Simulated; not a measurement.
**TiGe2Se3: from a guess to a relaxed structure**

The task: take a trial cell of TiGe2Se3 to zero force and stress.

Computed with an electronic-structure code (DFT PBE, scalar-relativistic, plane waves, PAW, unless a step's input says otherwise).

### Step 1. Starting point

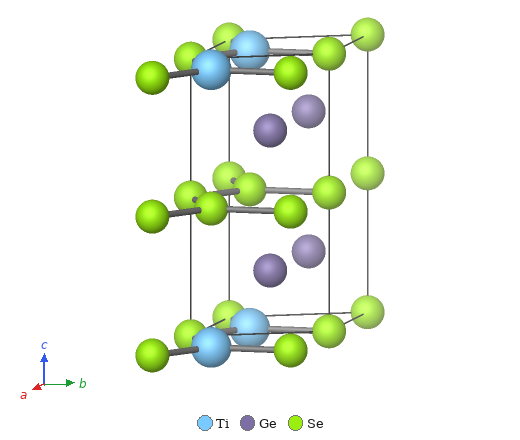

The starting structure, seen slightly off an axis (titanium blue, germanium purple, selenium green). 2×1×1 cells are drawn. Atoms on the faces are drawn again on the opposite ones.

Coordinates:

```cif
data_structure
_symmetry_space_group_name_H-M 'P 1'
_symmetry_Int_Tables_number 1
_cell_length_a 4.4726
_cell_length_b 4.4726
_cell_length_c 8.7855
_cell_angle_alpha 90.000
_cell_angle_beta 90.000
_cell_angle_gamma 120.000
_cell_volume 152.20
loop_
_atom_site_label
_atom_site_type_symbol
_atom_site_fract_x
_atom_site_fract_y
_atom_site_fract_z
_atom_site_occupancy
Ti1 Ti 0.66667 0.33333 0.00000 1
Ge1 Ge 0.33333 0.66667 0.24782 1
Ge2 Ge 0.33333 0.66667 0.75218 1
Se1 Se 0.66667 0.33333 0.50000 1
Se2 Se 0.00000 0.00000 0.00000 1
Se3 Se 0.00000 0.00000 0.50000 1
```

A structure generator made this guess: species swapped into a database cell of Gd2CoNi3 (P-6m2, No. 187), with Ge on the Gd sites, Ti on the Co sites and Se on the Ni sites. Lengths come from tabulated atomic sizes and are only a guess.

### Step 2. Probe: one point on a coarse mesh

input.yaml reads:

```yaml
crystal:
  lattice:
    - [4.47257993, 0.0, 0.0]
    - [-2.23628996, 3.87336784, 0.0]
    - [0.0, 0.0, 8.78553545]
  atoms:
    - { symbol: Ti, position: [0.66666667, 0.33333333, 0.0], spin: 1.0 }
    - { symbol: Ge, position: [0.33333333, 0.66666667, 0.247815] }
    - { symbol: Ge, position: [0.33333333, 0.66666667, 0.752185] }
    - { symbol: Se, position: [0.66666667, 0.33333333, 0.5] }
    - { symbol: Se, position: [0.0, 0.0, 0.0] }
    - { symbol: Se, position: [0.0, 0.0, 0.5] }
basis:
  ecutwfc: 420
kpoints:
  mp_grid: { grid: [6, 6, 2] }
hamiltonian:
  xc: pbe
scf:
  occupations: { method: gaussian, width: 0.1 }
  lower_state_search: "off"
output:
  forces: true
  stress: true
  eigenvalues: true
  populations: true
magnetization:
  spin_polarized: true
```

The run is started by

```
dft run input.yaml --threads 1 --pin off --max-ram 2560MiB --backend cpu --events-out ev --progress --plain --runs-dir out
```

The program printed (excerpt; [...] marks lines left out):

```text
[...]
SCF converged after 24 iterations
Magnetization: 1.4663 μB (44.7331 up, 43.2669 down)
Absolute magnetization: 1.7019 μB (∫|ρ↑−ρ↓|, with the PAW one-centre terms)
Spin contamination: 0.0936 ħ² per cell (⟨S²⟩ above its minimum at these occupations)
Per-site moments (μB) at R_I (Å): [(0.8390687271336218, 1.0651761559775086), (0.11696509653518604, 1.3932571861149043), (0.1169650965351861, 1.3932571861149043), (0.020252589199412096, 1.0651761559775086), (-0.0372309705657358, 1.0651761559775086), (-0.022337097531204265, 1.0651761559775086)]
Free energy (F): -27494.371526 eV
[...]
E sigma→0 (E₀):  -27494.352554 eV
Entropy (-TS):   -0.037943 eV (-6.324 meV/atom)
[...]
  atom   4  Se    -0.00000000    -0.00000000     0.00000000
  atom   5  Se    -0.00000000    -0.00000000     0.00000000
  atom   6  Se     0.00000000     0.00000000    -0.00000000
[...]
--- Stress (GPa, compression-positive) ---
       -2.816423       0.000000       0.000000
        0.000000      -2.816423       0.000000
        0.000000       0.000000      -6.695269
  P = ⅓ Tr σ = -4.1094 GPa (-41.094 kbar)
--- Band table (eV; the first three rows and the last of 28) ---
[...]
--- Löwdin populations: 6 sites ---
  site symbol       q [e]    m [muB]
     0     Ti     11.3597     1.1788
     1     Ge     14.1002     0.1716
     2     Ge     14.1002     0.1716
     3     Se     15.9370     0.0254
     4     Se     16.2312    -0.0764
     5     Se     15.9845    -0.0352
  spilling = 0.003264 (of n_electrons = 88.000000)
```

Run time: 54 s. Hardware: 1 thread of Arm Neoverse V2, shared host; peak memory 0.48 GiB.

Per atom:

```csv
atom,moment in the atom's sphere (μB),Löwdin electrons
Ti1,0.84,11.36
Ge2,0.12,14.10
Ge3,0.12,14.10
Se4,0.02,15.94
Se5,-0.04,16.23
Se6,-0.02,15.98
```

The Löwdin counts miss 0.29 of the 88 electrons, which the atomic orbitals do not span, so they are no charges.

Read-out: pressure -4.1 GPa, largest force 0.06 eV/Å, gap on this mesh none (metal). A guess like this is first relaxed loosely on the coarse mesh.

[end of part 1 of 3]
